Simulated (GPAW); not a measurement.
**NaYS2 (R-3m): changed settings of a GW run in GPAW**

A base run on NaYS2 (R-3m), then changed inputs.

Main program and level: GPAW 26.7.0; LDA and many-body steps on it, plane waves.

### 1. Starting point

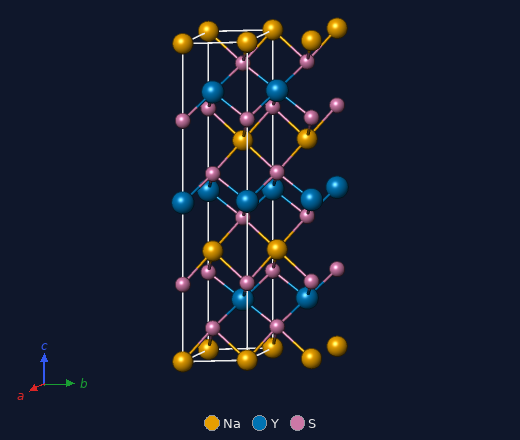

The cell as given, slightly off an axis (sodium orange, yttrium blue, sulfur pink). 1×2×1 cells are drawn. This picture shows the conventional cell, with its axes. Bonds to atoms that aren't drawn are left out. Some periodic images of atoms are drawn too.

Coordinates:

```
Na Y S
1.0
     1.98020    1.14327    6.62233
    -1.98020    1.14327    6.62233
     0.00000   -2.28654    6.62233
Na Y S
1 1 2
Direct
  0.00000 0.00000 0.00000
  0.50000 0.50000 0.50000
  0.24260 0.24260 0.24260
  0.75740 0.75740 0.75740
```

The cell and positions come from the Crystallography Open Database and are kept as given unless a step says otherwise.

### 2. Base

This step: GPAW 26.7.0; G0W0 on LDA, plane waves, PAW.

G0W0 replaces the xc potential by the self-energy, built once from these orbitals. Only a window of levels is corrected, while the sums run over the empty bands that the input names.

run.py

```python
import json
import numpy as np
from gpaw.mpi import world
from gpaw.response.g0w0 import G0W0

gw = G0W0('full.gpw',
    filename='gw',
    kpts=[0, 10],
    bands=(13, 17),
    ecut=30,
    nbands=33,
    integrate_gamma='WS',
    ppa=True)
gw.calculate()
res = {mode: {k: v for k, v in r.items() if k != 'sigma_eskwn'}
       for mode, r in gw.all_results.items()}

if world.rank == 0:
    with open('result.json', 'w') as f:
        json.dump(res, f, default=lambda x: x.tolist())
```

On the command line:

```
$ mpirun -n 4 gpaw python run.py
```

Numbers of over 12 decimals in the logs are rounded to 6 here.

The program printed:

```text
Using integrator: PointIntegrator
FrequencyGridDescriptor(from 0.000+0.000j to 0.000+27.211j eV, 2 points)
Nonperiodic BCs:  [False False False]
Using integrator: PointIntegrator
FrequencyGridDescriptor(from 0.000+0.000j to 0.000+27.211j eV, 2 points)
Nonperiodic BCs:  [False False False]
  ___  _ _ _
 |   || | | |
 | | || | | |
 |__ ||_____|
 |___|

BZ k-points: Symmetries present (total): 12

  [... matrices ...]
64 k-points: 4 x 4 x 4 Monkhorst-Pack grid + [1/8,1/8,1/8]
13 k-points in the irreducible part of the Brillouin zone
       k-points in crystal coordinates                weights
   0:     0.00000000    0.00000000    0.00000000          1/64
   1:     0.25000000    0.00000000   -0.25000000          6/64
   2:     0.25000000    0.00000000    0.00000000          6/64
   3:     0.25000000    0.25000000   -0.25000000          6/64
   4:     0.25000000    0.25000000    0.00000000          6/64
   5:     0.25000000    0.25000000    0.25000000          2/64
   6:     0.50000000    0.00000000    0.00000000          3/64
   7:     0.50000000    0.25000000   -0.25000000          6/64
   8:     0.50000000    0.25000000    0.00000000         12/64
   9:     0.50000000    0.25000000    0.25000000          6/64
          ...
  12:     0.50000000    0.50000000    0.50000000          1/64

Distributing spins, k-points and bands (1 x 2 x 4) over 4 processes
Number of blocks: 1

Quasi particle states:
k-points (IBZ indices): [0, 10]
Band range: (13, 17)
  [... matrices ...]
Computational parameters:
Plane wave cut-off: 30 eV
Number of bands: 33
Coulomb cutoff: None
Broadening: 0.1 eV

fxc modes: GW
Kernel: RPA
Using Godby-Needs plasmon-pole approximation:
  Fitting energy: i*E0, E0 = 1.000 Hartree
Summing all q:

Calculating screened Coulomb potential
No Coulomb truncation
FrequencyGridDescriptor(from 0.000+0.000j to 0.000+27.211j eV, 2 points)
Removing empty qpoint cache files...

Calculating chi0 body with:
    Ground state adapter containing:
    Number of spins: 1
    Number of kpoints: 64
    Number of irreducible kpoints: 13
    Number of completely occupied states: 15
    Number of partially occupied states: 15
    Occupied states memory: 9.813309 M / cpu

    Linear response parametrization:
    q_c: [0.0, 0.0, 0.0]
    Number of frequency points: 2
    Planewave cutoff: 30.0
    Number of bands: 33
    Number of planewaves: 29
    Broadening (eta): 1e-06
    comm.size: 4
    kncomm.size: 4
    blockcomm.size: 1

    Memory estimate of potentially large arrays:
        chi0_wGG: 0.025665 M / cpu
Integrating chi0 body.

Symmetries of q_c:
    Direct symmetries (Uq -> q): 12
    Indirect symmetries (TUq -> q): 0
In total 12 allowed symmetries.

  [... matrices ...]
13 groups of equivalent kpoints. 79.6875% reduction.

Integral kind: response function
Integrating chi0 head and wings.

Symmetries of q_c:
    Direct symmetries (Uq -> q): 12
    Indirect symmetries (TUq -> q): 0
In total 12 allowed symmetries.

  [... matrices ...]
13 groups of equivalent kpoints. 79.6875% reduction.

Integral kind: response function wings

Calculating chi0 body with:
    Ground state adapter containing:
    Number of spins: 1
    Number of kpoints: 64
    Number of irreducible kpoints: 13
    Number of completely occupied states: 15
    Number of partially occupied states: 15
    Occupied states memory: 9.813309 M / cpu

[... the further q-points ...]

Results:
f:      Occupation numbers
eps:     KS-eigenvalues [eV]
vxc:     KS vxc [eV]
exx:     Exact exchange [eV]
sigma:   Self-energies [eV]
dsigma:  Self-energy derivatives
Z:       Renormalization factors
qp:      QP-energies [eV]

k-point 0 (0): (0.000, 0.000, 0.000)                GW
band       f     eps     vxc     exx   sigma  dsigma       Z      qp
                                                                   GW
  13   1.000   3.468 -15.483 -18.123   2.955  -0.253   0.798   3.719
  14   1.000   3.468 -15.483 -18.123   2.955  -0.253   0.798   3.720
  15   0.000   6.825 -13.738  -7.838  -3.212  -0.222   0.818   9.025
  16   0.000   6.825 -13.738  -7.838  -3.211  -0.222   0.818   9.025

k-point 1 (10): (0.500, 0.500, 0.000)                GW
band       f     eps     vxc     exx   sigma  dsigma       Z      qp
                                                                   GW
  13   1.000   2.598 -14.623 -17.630   3.061  -0.263   0.792   2.640
  14   1.000   2.645 -14.869 -17.904   3.109  -0.261   0.793   2.703
  15   0.000   5.576 -11.888  -7.041  -2.712  -0.211   0.826   7.339
  16   0.000   8.537 -14.288  -8.053  -3.328  -0.229   0.814  10.903
```

Run time: 35 s. Hardware: 4 MPI ranks of Arm Neoverse V2, shared host; peak memory 2 GiB; 2.3 min of CPU time.

This step gave:

```yaml
g0w0_gap_on_the_points_computed: 3.620 eV
least_direct_g0w0_gap_on_the_computed_points: 4.636 eV
z_at_the_valence_top: 0.7982
z_at_the_conduction_bottom: 0.8255
starting_gap_on_the_mesh: 2.109 eV
k_of_the_valence_top: 0, 0, 0
k_of_the_conduction_bottom: 0.5, 0.5, 0
```

The gap on the mesh goes from 2.11 eV to 3.62 eV, a correction of +1.51 eV.

### 3. Treatment of q = 0

run.py: that of step 2 with these lines changed.

```diff
@@ -9,5 +9,5 @@
     bands=(13, 17),
-    ecut=30,
-    nbands=33,
-    integrate_gamma='WS',
+    ecut=40,
+    nbands=51,
+    integrate_gamma='1BZ',
     ppa=True)
```

On the command line:

```
$ mpirun -n 4 gpaw python run.py
```

The program printed:

```text
Using integrator: PointIntegrator
FrequencyGridDescriptor(from 0.000+0.000j to 0.000+27.211j eV, 2 points)
Nonperiodic BCs:  [False False False]
Using integrator: PointIntegrator
FrequencyGridDescriptor(from 0.000+0.000j to 0.000+27.211j eV, 2 points)
Nonperiodic BCs:  [False False False]
  ___  _ _ _
 |   || | | |
 | | || | | |
 |__ ||_____|
 |___|

BZ k-points: Symmetries present (total): 12

  [... matrices ...]
64 k-points: 4 x 4 x 4 Monkhorst-Pack grid + [1/8,1/8,1/8]
13 k-points in the irreducible part of the Brillouin zone
       k-points in crystal coordinates                weights
   0:     0.00000000    0.00000000    0.00000000          1/64
   1:     0.25000000    0.00000000   -0.25000000          6/64
   2:     0.25000000    0.00000000    0.00000000          6/64
[...]
9:     0.50000000    0.25000000    0.25000000          6/64
          ...
  12:     0.50000000    0.50000000    0.50000000          1/64

Distributing spins, k-points and bands (1 x 2 x 4) over 4 processes
Number of blocks: 1

Quasi particle states:
k-points (IBZ indices): [0, 10]
Band range: (13, 17)
  [... matrices ...]
Computational parameters:
Plane wave cut-off: 40 eV
Number of bands: 51
Coulomb cutoff: None
Broadening: 0.1 eV

fxc modes: GW
Kernel: RPA
Using Godby-Needs plasmon-pole approximation:
  Fitting energy: i*E0, E0 = 1.000 Hartree
Summing all q:

Calculating screened Coulomb potential
No Coulomb truncation
FrequencyGridDescriptor(from 0.000+0.000j to 0.000+27.211j eV, 2 points)
Removing empty qpoint cache files...

Calculating chi0 body with:
    Ground state adapter containing:
    Number of spins: 1
    Number of kpoints: 64
    Number of irreducible kpoints: 13
    Number of completely occupied states: 15
    Number of partially occupied states: 15
[...]
q_c: [0.0, 0.0, 0.0]
    Number of frequency points: 2
    Planewave cutoff: 40.0
    Number of bands: 51
    Number of planewaves: 49
    Broadening (eta): 1e-06
    comm.size: 4
    kncomm.size: 4
    blockcomm.size: 1

    Memory estimate of potentially large arrays:
        chi0_wGG: 0.073273 M / cpu
Integrating chi0 body.

Symmetries of q_c:
    Direct symmetries (Uq -> q): 12
    Indirect symmetries (TUq -> q): 0
In total 12 allowed symmetries.

  [... matrices ...]
13 groups of equivalent kpoints. 79.6875% reduction.

Integral kind: response function
Integrating chi0 head and wings.

Symmetries of q_c:
    Direct symmetries (Uq -> q): 12
    Indirect symmetries (TUq -> q): 0
In total 12 allowed symmetries.

  [... matrices ...]
13 groups of equivalent kpoints. 79.6875% reduction.

Integral kind: response function wings

Calculating chi0 body with:
    Ground state adapter containing:
    Number of spins: 1
    Number of kpoints: 64
    Number of irreducible kpoints: 13
    Number of completely occupied states: 15
    Number of partially occupied states: 15
    Occupied states memory: 9.813309 M / cpu

[... the further q-points ...]

Results:
f:      Occupation numbers
eps:     KS-eigenvalues [eV]
vxc:     KS vxc [eV]
exx:     Exact exchange [eV]
sigma:   Self-energies [eV]
dsigma:  Self-energy derivatives
Z:       Renormalization factors
qp:      QP-energies [eV]

k-point 0 (0): (0.000, 0.000, 0.000)                GW
band       f     eps     vxc     exx   sigma  dsigma       Z      qp
                                                                   GW
  13   1.000   3.468 -15.483 -18.123   2.585  -0.261   0.793   3.424
  14   1.000   3.468 -15.483 -18.123   2.584  -0.262   0.793   3.424
  15   0.000   6.825 -13.738  -7.838  -3.632  -0.229   0.814   8.670
[...]
k-point 1 (10): (0.500, 0.500, 0.000)                GW
band       f     eps     vxc     exx   sigma  dsigma       Z      qp
                                                                   GW
[...]
15   0.000   5.576 -11.888  -7.041  -3.123  -0.220   0.820   6.990
  16   0.000   8.537 -14.288  -8.053  -3.834  -0.238   0.808  10.478
```

The job ended after 4.3 min (4 MPI ranks; peak memory 2 GiB; 17 min of CPU time).

This step gave:

| Property | Result |
| --- | --- |
| G0W0 gap on the points computed | 3.566 eV |
| least direct G0W0 gap on the computed points | 4.551 eV |
| Z at the valence top | 0.7927 |
| Z at the conduction bottom | 0.8199 |
| starting gap on the mesh | 2.109 eV |
| k of the valence top | 0, 0, 0 |
| k of the conduction bottom | 0.5, 0.5, 0 |

Against G0W0 in GPAW (4×4×4 mesh, 33 bands, screening to 30 eV, Godby-Needs plasmon pole), the gap moves by −0.054 eV.

### 4. Unknown kernel

This step: G0W0 with a vertex from the B3LYP kernel on LDA, plane waves, PAW.

run.py: that of step 3 with these lines changed.

```diff
@@ -11,4 +11,5 @@
     nbands=51,
-    integrate_gamma='1BZ',
-    ppa=True)
+    integrate_gamma='WS',
+    ppa=True,
+    xc='B3LYP')
 gw.calculate()
```

On the command line:

```
$ mpirun -n 4 gpaw python run.py
```

The program printed:

```text
Using integrator: PointIntegrator
FrequencyGridDescriptor(from 0.000+0.000j to 0.000+27.211j eV, 2 points)
Nonperiodic BCs:  [False False False]
Using integrator: PointIntegrator
FrequencyGridDescriptor(from 0.000+0.000j to 0.000+27.211j eV, 2 points)
Nonperiodic BCs:  [False False False]

--- the script ended with ---
AttributeError: 'XCFlags' object has no attribute 'xc'
```

Wall time 12 s (4 MPI ranks); peak memory 0.63 GiB.

The run stopped with an error after 12 s.

The program's words: AttributeError: 'XCFlags' object has no attribute 'xc'

The fault put into this input: unknown kernel.

### 5. The runs together

Times are wall times on 4 MPI ranks of Arm Neoverse V2, shared host, good to a factor of about two.

| run | mesh | bands | screening cutoff (eV) | DFT gap (eV) | gap on the mesh (eV) | direct (eV) | time |
| --- | --- | --- | --- | --- | --- | --- | --- |
| base | 4×4×4 | 33 | 30 | 2.109 | 3.620 | 4.636 | 35 s |
| treatment of q = 0 | 4×4×4 | 51 | 40 | 2.109 | 3.566 | 4.551 | 4.3 min |

### 6. Summary of results

```
base               : 3.620 eV
treatment of q = 0 : 3.566 eV
known limits       : not at the basis limit; no spin-orbit coupling
```

**Reading.** Treatment of q = 0: −0.054 eV against base (keys changed: ecut_chi, nbands and integrate_gamma; the shift is their joint effect). Bands and cutoff are finite, so the gap is not at the basis limit. The miss can reach some tenths of an eV and take either sign; the mesh is an error of its own. These stock PAW sets were not made for GW. In the G0W0 runs levels were corrected at 2 k points alone, so a gap called «on the mesh» is the least over those, and an edge elsewhere would be missed. The many-body steps are scalar-relativistic: spin-orbit coupling is not in them.

[Paths, hosts, dates, memory and timing lines, banners, echoed tables and standing remarks are left out of the program output.]

[Logs are printed without paths, hosts, clocks, repeated set-up lines and the standing remarks that a program may print on its own settings, such as how far it seeks lower states.]

[Runs of the session that timed out or met a known fault of the program may be left out.]

[Hosts, paths, dates, database ids (printed as entryN), source tags and the programs' standing remarks are cut or masked in the printed files.]
